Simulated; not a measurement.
# Charge state −1 of Cu_Ga in GaN (F-43m)

One charge state (−1) of a substitutional impurity in GaN (F-43m), run in a cell of 54 host atoms with 1 Ga taken out and 1 Cu put in.

Program: an electronic-structure code. Level of theory: plane-wave PAW DFT, r2SCAN; relaxation and single points of a defect supercell at fixed charge in a uniform background. Results are calculated unless marked as measured.

### 1. The structure

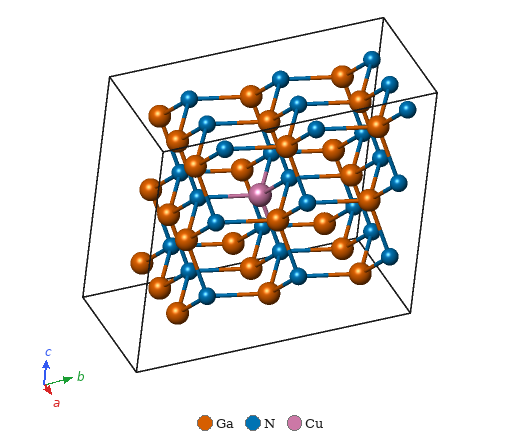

The starting structure, seen slightly off an axis (gallium orange, nitrogen blue, copper pink).

The cell holds 54 atoms: 26 Ga, 27 N and 1 Cu. Its edges and angles: a = 9.542 Å, b = 9.542 Å, c = 9.542 Å, α = 60.0°, β = 60.0°, γ = 60.0°. It derives from GaN (space group F-43m). Nearest the centre at fractional (0.333, 0.667, 0.667): Cu35 at 0.00 Å, N30 at 1.95 Å, N18 at 1.95 Å, N34 at 1.95 Å, N36 at 1.95 Å, Ga33 at 3.18 Å, Ga17 at 3.18 Å, Ga29 at 3.18 Å. The cell carries charge −1.

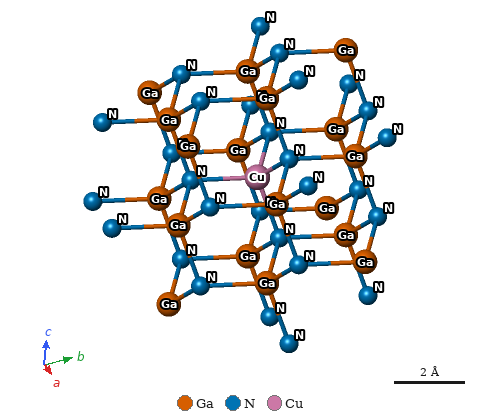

The atoms within 5 Å of the centre.

Coordinates:

```xyz
54
Lattice="0.0000 6.7473 6.7473 6.7473 0.0000 6.7473 6.7473 6.7473 0.0000" Properties=species:S:1:pos:R:3 pbc="T T T"
Ga    0.0000    0.0000    0.0000
N     1.1245    1.1245    1.1245
Ga    2.2491    2.2491    0.0000
N     3.3736    3.3736    1.1245
Ga    4.4982    4.4982    0.0000
N     5.6227    5.6227    1.1245
Ga    2.2491    0.0000    2.2491
N     3.3736    1.1245    3.3736
Ga    4.4982    2.2491    2.2491
N     5.6227    3.3736    3.3736
Ga    6.7473    4.4982    2.2491
N     7.8718    5.6227    3.3736
Ga    4.4982    0.0000    4.4982
N     5.6227    1.1245    5.6227
Ga    6.7473    2.2491    4.4982
N     7.8718    3.3736    5.6227
Ga    8.9964    4.4982    4.4982
N    10.1209    5.6227    5.6227
Ga    0.0000    2.2491    2.2491
N     1.1245    3.3736    3.3736
Ga    2.2491    4.4982    2.2491
N     3.3736    5.6227    3.3736
Ga    4.4982    6.7473    2.2491
N     5.6227    7.8718    3.3736
Ga    2.2491    2.2491    4.4982
N     3.3736    3.3736    5.6227
Ga    4.4982    4.4982    4.4982
N     5.6227    5.6227    5.6227
Ga    6.7473    6.7473    4.4982
N     7.8718    7.8718    5.6227
Ga    4.4982    2.2491    6.7473
N     5.6227    3.3736    7.8718
Ga    6.7473    4.4982    6.7473
N     7.8718    5.6227    7.8718
Cu    8.9964    6.7473    6.7473
N    10.1209    7.8718    7.8718
Ga    0.0000    4.4982    4.4982
N     1.1245    5.6227    5.6227
Ga    2.2491    6.7473    4.4982
N     3.3736    7.8718    5.6227
Ga    4.4982    8.9964    4.4982
N     5.6227   10.1209    5.6227
Ga    2.2491    4.4982    6.7473
N     3.3736    5.6227    7.8718
Ga    4.4982    6.7473    6.7473
N     5.6227    7.8718    7.8718
Ga    6.7473    8.9964    6.7473
N     7.8718   10.1209    7.8718
Ga    4.4982    4.4982    8.9964
N     5.6227    5.6227   10.1209
Ga    6.7473    6.7473    8.9964
N     7.8718    7.8718   10.1209
Ga    8.9964    8.9964    8.9964
N    10.1209   10.1209   10.1209
```

The host's dielectric constants go in as inputs: 6.00 for the electrons alone, 10.56 with the ions, computed on the host (DFPT, PBEsol, on the r2SCAN cell), and a cell off the functional's own equilibrium shifts the ionic part.

The cell's shortest repeat is 9.5 Å.

The run is spin-polarised, with the moment locked to 1 μB.

### 2. Geometry, r2SCAN

Each atom starts 0.05 Å or so off its site in a random direction: a symmetric start keeps its symmetry, and would miss off-centre moves and Jahn–Teller distortions. Forces are taken on a 2×2×2 shifted mesh. The cell holds 1 electron more than the neutral one, with a uniform background that keeps it neutral on the whole. The electron count is odd, so at least one spin is unpaired; this run locks the moment at 1 μB.

qm1_M1.relax/input.yaml

```yaml
crystal:
  lattice:
    - [0.0, 6.74729083, 6.74729083]
    - [6.74729083, 0.0, 6.74729083]
    - [6.74729083, 6.74729083, 0.0]
  atoms:
    - { symbol: Ga, position: [0.0, 0.0, 0.0] }
    - { symbol: "N", position: [0.08333333, 0.08333333, 0.08333333] }
    - { symbol: Ga, position: [0.0, 0.0, 0.33333333] }
    - { symbol: "N", position: [0.08333333, 0.08333333, 0.41666667] }
    - { symbol: Ga, position: [0.0, 0.0, 0.66666667] }
    - { symbol: "N", position: [0.08333333, 0.08333333, 0.75] }
    - { symbol: Ga, position: [0.0, 0.33333333, 0.0] }
    - { symbol: "N", position: [0.08333333, 0.41666667, 0.08333333] }
    - { symbol: Ga, position: [0.0, 0.33333333, 0.33333333] }
    - { symbol: "N", position: [0.08333333, 0.41666667, 0.41666667] }
    - { symbol: Ga, position: [0.0, 0.33333333, 0.66666667] }
    - { symbol: "N", position: [0.08333333, 0.41666667, 0.75] }
    - { symbol: Ga, position: [0.0, 0.66666667, 0.0] }
    - { symbol: "N", position: [0.08333333, 0.75, 0.08333333] }
    - { symbol: Ga, position: [0.0, 0.66666667, 0.33333333] }
    - { symbol: "N", position: [0.08333333, 0.75, 0.41666667] }
    - { symbol: Ga, position: [0.0, 0.66666667, 0.66666667] }
    - { symbol: "N", position: [0.08333333, 0.75, 0.75] }
    - { symbol: Ga, position: [0.33333333, 0.0, 0.0] }
    - { symbol: "N", position: [0.41666667, 0.08333333, 0.08333333] }
    - { symbol: Ga, position: [0.33333333, 0.0, 0.33333333] }
    - { symbol: "N", position: [0.41666667, 0.08333333, 0.41666667] }
    - { symbol: Ga, position: [0.33333333, 0.0, 0.66666667] }
    - { symbol: "N", position: [0.41666667, 0.08333333, 0.75] }
    - { symbol: Ga, position: [0.33333333, 0.33333333, 0.0] }
    - { symbol: "N", position: [0.41666667, 0.41666667, 0.08333333] }
    - { symbol: Ga, position: [0.33333333, 0.33333333, 0.33333333] }
    - { symbol: "N", position: [0.41666667, 0.41666667, 0.41666667] }
    - { symbol: Ga, position: [0.33333333, 0.33333333, 0.66666667] }
    - { symbol: "N", position: [0.41666667, 0.41666667, 0.75] }
    - { symbol: Ga, position: [0.33333333, 0.66666667, 0.0] }
    - { symbol: "N", position: [0.41666667, 0.75, 0.08333333] }
    - { symbol: Ga, position: [0.33333333, 0.66666667, 0.33333333] }
    - { symbol: "N", position: [0.41666667, 0.75, 0.41666667] }
    - { symbol: Cu, position: [0.33333333, 0.66666667, 0.66666667], spin: 1.0 }
    - { symbol: "N", position: [0.41666667, 0.75, 0.75] }
    - { symbol: Ga, position: [0.66666667, 0.0, 0.0] }
    - { symbol: "N", position: [0.75, 0.08333333, 0.08333333] }
    - { symbol: Ga, position: [0.66666667, 0.0, 0.33333333] }
    - { symbol: "N", position: [0.75, 0.08333333, 0.41666667] }
    - { symbol: Ga, position: [0.66666667, 0.0, 0.66666667] }
    - { symbol: "N", position: [0.75, 0.08333333, 0.75] }
    - { symbol: Ga, position: [0.66666667, 0.33333333, 0.0] }
    - { symbol: "N", position: [0.75, 0.41666667, 0.08333333] }
    - { symbol: Ga, position: [0.66666667, 0.33333333, 0.33333333] }
    - { symbol: "N", position: [0.75, 0.41666667, 0.41666667] }
    - { symbol: Ga, position: [0.66666667, 0.33333333, 0.66666667] }
    - { symbol: "N", position: [0.75, 0.41666667, 0.75] }
    - { symbol: Ga, position: [0.66666667, 0.66666667, 0.0] }
    - { symbol: "N", position: [0.75, 0.75, 0.08333333] }
    - { symbol: Ga, position: [0.66666667, 0.66666667, 0.33333333] }
    - { symbol: "N", position: [0.75, 0.75, 0.41666667] }
    - { symbol: Ga, position: [0.66666667, 0.66666667, 0.66666667] }
    - { symbol: "N", position: [0.75, 0.75, 0.75] }
  host:
    repeats: [3, 3, 3]
    atoms:
      - { symbol: Ga, position: [0.0, 0.0, 0.0] }
      - { symbol: "N", position: [0.25, 0.25, 0.25] }
total_charge: -1
basis:
  ecutwfc: 500
  xc_grid: 2
hamiltonian:
  xc: r2scan
  pseudopotentials: { kind: paw, paw: { folder: soft_1 } }
kpoints:
  mp_grid: { grid: [2, 2, 2], shift: [0.5, 0.5, 0.5] }
magnetization:
  spin_polarized: true
  initial_magnetization: 1
  spin_locking: { lock_magnetization: hard }
scf:
  occupations: { method: fixed }
  max_iter: 60
output:
  forces: true
  charged_corrections:
    epsilon: 6.0
    static_epsilon: 10.56
    defect_position: [0.333333, 0.666667, 0.666667]
relax:
  f_tol: 0.02
  max_steps: 80
  random_displacement: { amplitude: 0.05, seed: 1759 }
checkpoint:
  write: "../qm1_M1.relax.run"
  compress: false
  write_wavefunctions: true
  write_every: 100000
```

On the command line:

```console
> dft run input.yaml --threads 4 --pin off --max-ram 15073MiB --backend cpu --events-out ev --progress --plain --runs-dir out
```

Numbers of over 12 decimals in the logs are rounded to 6 here.

What it wrote:

```text
[... repeated set-up lines and file paths are left out, and long positions are rounded to six places ...]
Warning: This run holds its total moment fixed (magnetization.spin_locking.lock_magnetization: hard) and mixes its density by anderson or broyden (scf.mixing.algorithm, typed or taken by auto). [...]
Engine: dft, aarch64-unknown-linux-gnu
Pseudopotentials: kind: paw
Pseudopotential: Ga, paw, valence charge 13, recommended cutoff 500 eV (meta_gga), soft_1/Ga.paw
Pseudopotential: N, paw, valence charge 5, recommended cutoff 500 eV (meta_gga), soft_1/N.paw
Pseudopotential: Cu, paw, valence charge 19, recommended cutoff 500 eV (meta_gga), soft_1/Cu.paw
Functional definition: r2SCAN
  parameter k0 = 0.174
  parameter k1 = 0.065
  parameter a1 = 4.9479
  exchange = r2scan_x(k0 = k0, k1 = k1, a1 = a1)
  correlation = r2scan_c
Crystal: 54 atoms, lattice volume = 614.353 Å³
Basis set: ecut = 500 eV, 15593 PW (Γ), exchange–correlation on 144×144×144 points (8 copies of the dense FFT grid, shifted against one another)
Bands: 301, of which v1, the nominal top of the filled ones, is band 247 counted from 1 (246 counted from 0)
Symmetry: 1 space group operations
k-points: 4 of 8 (time reversal used)
Non-local potential: Ga, projectors of the file, l = 0: 2, l = 1: 2, l = 2: 3, l = 3: 1
Non-local potential: N, projectors of the file, l = 0: 2, l = 1: 2, l = 2: 1
Non-local potential: Cu, projectors of the file, l = 0: 3, l = 1: 2, l = 2: 3, l = 3: 1
PAW form: soft (Blöchl's): semilocal exchange-correlation on the pseudo side does not see the compensation charge
PAW frozen core: Ga, regenerated for the run's functional (the file was generated under x = pbe(κ = 0.804, μ = 0.219515), c = pbe(β = 0.066725))
PAW frozen core: N, regenerated for the run's functional (the file was generated under x = pbe(κ = 0.804, μ = 0.219515), c = pbe(β = 0.066725))
PAW frozen core: Cu, regenerated for the run's functional (the file was generated under x = pbe(κ = 0.804, μ = 0.219515), c = pbe(β = 0.066725))
PAW one-centre angular grid: Ga, 590 points (default); XC on 160 Gauss nodes
PAW one-centre angular grid: N, 302 points (default); XC on 160 Gauss nodes
PAW one-centre angular grid: Cu, 590 points (default); XC on 160 Gauss nodes
Initial density: superposition of atomic densities (chi_scale 0.1, normalization cell, long waves kept (reshape's long-wave potential 0.04 eV rms))
Starting moments: Σ|m| = 1 μB on 1 of 54 sites
Initial wavefunctions: pseudopotential atomic-orbital guess
Functional: x = r2scan, c = r2scan; τ floored in thin density (d = 2e-4 eV/Å³)
SCF iter   1: F=—  HF=-115598.696784 eV  |F-HF|=—  |Δ(HF+E_count)|=         —  Δρ=6.04e-2 (↑5.84e-2 ↓6.04e-2)  dr2=7.30e1  dr2_τ=1.99e0  dr2_m=1.24e-1  M=1.000 μB ∫|m|=1.433 μB  β_m=1.20  ethr=3.10e-3  ⟨swp⟩=4.0  Hψ=6386  notcnv=0  defer=415
preconditioner: auto → Resta (q_TF=auto, 2.630 Å⁻¹)  ε∞=4.6  [insulator: Δε(μ)=0.018 eV  Ē_g=17.387 eV  n_scr=168 (ndim 8)  ℏωp=33.0 eV  f_vac=0.000  ε∞_Penn≈4.6]
spin=Collinear: Resta preconditioning applied to the charge; magnetization (m = ρ↑ − ρ↓) channel mixes plain (no charge-response kernel on spin).
SCF iter   2: F=—  HF=-115588.426662 eV  |F-HF|=—  |Δ(HF+E_count)|=    1.03e1  Δρ=3.88e-2 (↑3.53e-2 ↓3.88e-2)  dr2=2.27e1  dr2_τ=1.12e-1  dr2_m=7.06e-1  M=1.000 μB ∫|m|=1.096 μB  β_m=1.20  ethr=3.10e-3  ⟨swp⟩=3.0  Hψ=4651  notcnv=0  defer=406  κ⁻¹=1.0e0(r=1)
SCF iter   3: F=—  HF=-115586.312475 eV  |F-HF|=—  |Δ(HF+E_count)|=    2.11e0  Δρ=2.66e-2 (↑2.16e-2 ↓2.66e-2)  dr2=7.95e0  dr2_τ=3.31e-2  dr2_m=4.49e-1  M=1.000 μB ∫|m|=1.204 μB  β_m=1.20  ethr=3.10e-3  ⟨swp⟩=2.5  Hψ=4637  notcnv=0  defer=411  κ⁻¹=3.1e-1(r=2)
SCF iter   4: F=—  HF=-115587.005381 eV  |F-HF|=—  |Δ(HF+E_count)|=   6.93e-1  Δρ=1.25e-2 (↑1.25e-2 ↓1.20e-2)  dr2=1.94e0  dr2_τ=1.68e-2  dr2_m=1.06e-2  M=1.000 μB ∫|m|=1.185 μB  β_m=1.20  ethr=1.61e-3  ⟨swp⟩=2.0  Hψ=3780  notcnv=0  defer=413  κ⁻¹=3.0e-2(r=3)
SCF iter   5: F=—  HF=-115587.099231 eV  |F-HF|=—  |Δ(HF+E_count)|=   9.39e-2  Δρ=6.65e-3 (↑6.32e-3 ↓6.65e-3)  dr2=6.05e-1  dr2_τ=5.93e-3  dr2_m=2.36e-3  M=1.000 μB ∫|m|=1.143 μB  β_m=1.20  ethr=3.93e-4  ⟨swp⟩=2.0  Hψ=4318  notcnv=0  defer=419  κ⁻¹=8.1e-3(r=4)
SCF iter   6: F=—  HF=-115587.095063 eV  |F-HF|=—  |Δ(HF+E_count)|=   4.17e-3  Δρ=1.89e-3 (↑1.82e-3 ↓1.89e-3)  dr2=5.13e-2  dr2_τ=4.17e-4  dr2_m=7.67e-4  M=1.000 μB ∫|m|=1.136 μB  β_m=1.20  ethr=1.23e-4  ⟨swp⟩=2.8  Hψ=3714  notcnv=0  defer=419  κ⁻¹=8.3e-4(r=5)
SCF iter   7: F=—  HF=-115587.115252 eV  |F-HF|=—  |Δ(HF+E_count)|=   2.02e-2  Δρ=1.41e-3 (↑1.41e-3 ↓1.41e-3)  dr2=2.11e-2  dr2_τ=1.39e-4  dr2_m=6.76e-5  M=1.000 μB ∫|m|=1.138 μB  β_m=1.20  ethr=1.04e-5  ⟨swp⟩=2.0  Hψ=4155  notcnv=0  defer=420  κ⁻¹=9.4e-5(r=6)
SCF iter   8: F=—  HF=-115587.130454 eV  |F-HF|=—  |Δ(HF+E_count)|=   1.52e-2  Δρ=5.17e-4 (↑4.90e-4 ↓5.17e-4)  dr2=2.57e-3  dr2_τ=1.95e-5  dr2_m=1.12e-4  M=1.000 μB ∫|m|=1.138 μB  β_m=1.20  ethr=4.27e-6  ⟨swp⟩=2.0  Hψ=3879  notcnv=0  defer=420  κ⁻¹=3.8e-5(r=7)
SCF iter   9: F=—  HF=-115587.131457 eV  |F-HF|=—  |Δ(HF+E_count)|=   1.00e-3  Δρ=3.69e-4 (↑2.16e-4 ↓3.69e-4)  dr2=1.11e-3  dr2_τ=5.10e-6  dr2_m=5.39e-5  M=1.000 μB ∫|m|=1.138 μB  β_m=1.20  ethr=5.21e-7  ⟨swp⟩=2.0  Hψ=3940  notcnv=0  defer=420  κ⁻¹=6.2e-6(r=8)
[...]
relax step  11: F+E_penalty+E_count = -115588.68832267 eV  Δ(F+E_penalty+E_count) = -6.193e-6 eV  max|allowed force component| = 2.535e-3 eV/Å  Δτ_max = 0.0015 Å  (8 SCF iters, accepted)
NSCF: frozen V_eff on 4 k-points
the band table was solved once a step of the walk had ended and its energy, with any forces and stress, was formed, with the checks that follow a solve (9360 applications of the Hamiltonian). They found nothing against the state; [...]
iter 1 solved again at ethr=1.46e-11 eV; its pass at ethr=3.10e-3 eV (dr2=7.19e-8 eV) is discarded
SCF iter   1: F=—  HF=-115588.688323 eV  |F-HF|=—  |Δ(HF+E_count)|=         —  Δρ=2.39e-6 (↑2.24e-6 ↓2.39e-6)  dr2=7.19e-8  dr2_τ=4.71e-10  dr2_m=9.00e-10  M=1.000 μB ∫|m|=1.134 μB  β_m=1.20  ethr=1.46e-11  ⟨swp⟩=1.0  Hψ=6712  notcnv=0
SCF iter   2: F=-115588.688323 eV  HF=-115588.688323 eV  |F-HF|=5.28e-8  |Δ(HF+E_count)|=   5.12e-8  Δρ=1.95e-6 (↑1.73e-6 ↓1.95e-6)  dr2=4.67e-8  dr2_τ=2.30e-10  dr2_m=1.41e-10  M=1.000 μB ∫|m|=1.134 μB  ethr=1.46e-11  ⟨swp⟩=3.0  Hψ=6381  notcnv=0
SCF 12 converged in 2 iterations: F = -115588.688323 eV  dr2 = 4.67e-8
NSCF: frozen V_eff on 4 k-points
the band table was solved once a step of the walk had ended and its energy, with any forces and stress, was formed, with the checks that follow a solve (7265 applications of the Hamiltonian). They found nothing against the state; [...]
SCF converged after 2 iterations
Stability not checked: this state was not tested for a lower state beside it, because the mixer in use, unlike msr1, does not test its closes by its own steps (another_mixer; see scf.mixing.algorithm and scf.lower_state_search)
Magnetization: 1.0000 μB (247.0000 up, 246.0000 down)
Absolute magnetization: 1.1325 μB (∫|ρ↑−ρ↓|, with the PAW one-centre terms)
Spin contamination: 0.0038 ħ² per cell (⟨S²⟩ above its minimum at these occupations)
Per-site moments (μB) at R_I (Å): [(1.707047937224828e-5, 0.802597), (0.000147442, 0.804466), (6.604225980372282e-6, 0.802834), [... 51 left out ...]
Free energy (F): -115588.688323 eV
Harris-Foulkes:  -115588.688323 eV  (|F-HF|=5.28e-8)
Internal energy: -115588.688323 eV  (E = F + TS)
E sigma→0 (E₀):  -115588.688323 eV
Fermi energy:    10.511400 (↑ 10.215382, ↓ 10.511400) eV
--- Per-component energies (eV) ---
  E_band       = -880.178783
  E_kinetic    = 6651.570058
  E_local      = -42569.272563  (includes V_loc(G=0)·N_el)
  E_nonlocal   = -448.573761
  E_hartree    = 25827.033556
  E_xc         = -3143.171767
  E_vxc        = -3828.560778  (∫ρ·V_xc dr)
  E_paw        = -57632.352016  (= ΣΔE_a)
  E_vpaw       = -12549.367707  (= ΣTr[D̂ρ^β])
  E_aug_tail   = 0.000905  (compensation charges beyond the density's cutoff)
  E_vtau       = 209.957586  (kinetic-family band-sum trace: ∫τ·v_τ [+ j·A + Jᵃ·Aᵃ] dr)
  E_ewald      = -44255.843681
  E_core_change = -18.079055  (= ΣΔE_core)
  E_smearing   = -0.000000  (= −TS)
  E_closure    = -0.000000  (closes the sum)
  E_deformation_potential = -18.023681  (in the stress; not in F)
  Σ components = -115588.688323   (vs F -115588.688323, Δ=0.00e0)
--- Forces (eV/Å), atoms counted from 1 ---
  atom   1  Ga     0.00079693    -0.00059442     0.00034651
  atom   2  N      0.00038251     0.00029100     0.00006025
  [... 14 atoms left out ...]
  atom  17  Ga     0.00107202     0.00049965    -0.00125808
  atom  18  N      0.00003992     0.00151540    -0.00055230
  [... 6 atoms left out ...]
  atom  25  Ga    -0.00054403    -0.00107198    -0.00097499
  [... 3 atoms left out ...]
  atom  29  Ga     0.00122696     0.00073047     0.00086285
  atom  30  N     -0.00058589    -0.00208299    -0.00163165
  [... 2 atoms left out ...]
  atom  33  Ga    -0.00035988     0.00088529     0.00086445
  atom  34  N     -0.00012109     0.00064184    -0.00187368
  atom  35  Cu    -0.00244125    -0.00152628     0.00128644
  atom  36  N      0.00228526    -0.00012824     0.00005745
  [... 10 atoms left out ...]
  atom  47  Ga    -0.00085911    -0.00106235    -0.00051351
  [... 7 atoms left out ...]
  max |Σ_I F_I| component: 6.79e-3 eV/Å
--- Charged-cell corrections in eV (Makov–Payne, q = -1.000 e, ε = 10.560) ---
  F (periodic)     = -115588.688323  (uncorrected; the corrections below are reported, never added to it)
  E_corr1          = +0.231646  (monopole, q²α_M/2εL)
  F Makov-Payne    = -115588.456677  (F + E_corr1; no measured alignment; for a localised charge, not one spread in a band: unchecked)
  no potential alignment in this run, which stands beside a crystal: run the host's input off dft write-host-input, and read the two finished runs by dft place-levels (neither reads a slab, a wire or a sheet, whose cell leaves a vacuum)
--- Band table (eV; the first three rows and the last of 8) ---
  k-point 0 ↑: bands = ["-106.0857", "-62.4815", "-61.9741", "-61.2137", [... 293 left out ...] "18.9207", "18.9664", "19.3351", "20.1318"]
  k-point 1 ↑: bands = ["-106.0857", "-62.4815", "-61.9741", "-61.2137", [... 293 left out ...] "18.5141", "19.0696", "19.2948", "19.4824"]
  [... further k-points left out ...]
--- Relaxed structure (11 steps of the walk, 10 accepted, 0 SCFs on fresh bases) ---
  F+E_penalty+E_count = -115588.68832267 eV   max|allowed force component| = 2.535e-3 eV/Å
  atoms:
    - { symbol: Ga, position: [9.987792584912383e-5, -0.001003, 8.01541321728886e-5] }
    - { symbol: N, position: [0.083317, 0.082742, 0.083489] }
    [... 14 atoms left out ...]
    - { symbol: Ga, position: [0.001471, 0.666788, 0.666514] }
    - { symbol: N, position: [0.077942, 0.754016, 0.749416] }
    [... 6 atoms left out ...]
    - { symbol: Ga, position: [0.335254, 0.333189, -0.002725] }
    [... 3 atoms left out ...]
    - { symbol: Ga, position: [0.335175, 0.333192, 0.667967] }
    - { symbol: N, position: [0.420892, 0.406363, 0.753196] }
    [... 2 atoms left out ...]
    - { symbol: Ga, position: [0.332889, 0.665989, 0.334144] }
    - { symbol: N, position: [0.415065, 0.752010, 0.409824] }
    - { symbol: Cu, position: [0.331118, 0.667204, 0.666741] }
    - { symbol: N, position: [0.417346, 0.751353, 0.756158] }
    [... 10 atoms left out ...]
    - { symbol: Ga, position: [0.664586, 0.332720, 0.668251] }
    [... 7 atoms left out ...]
```

Elapsed: 29 min, on 4 threads of Arm Neoverse V2, shared host; peak memory 6.2 GiB.

(Continued in part 2 of 2.)

[Logs are printed without paths, hosts, clocks, repeated set-up lines and the standing remarks that a program may print on its own settings, such as how far it seeks lower states.]

[Hosts, paths, dates, database ids (printed as entryN), source tags and the programs' standing remarks are cut or masked in the printed files.]

[A defect's name tells the site on which it was built; relaxed atoms can leave that site.]

[For some hosts the program warned that the k-mesh of the response run may be too coarse for force constants and the static dielectric constant; such warnings are not shown here.]
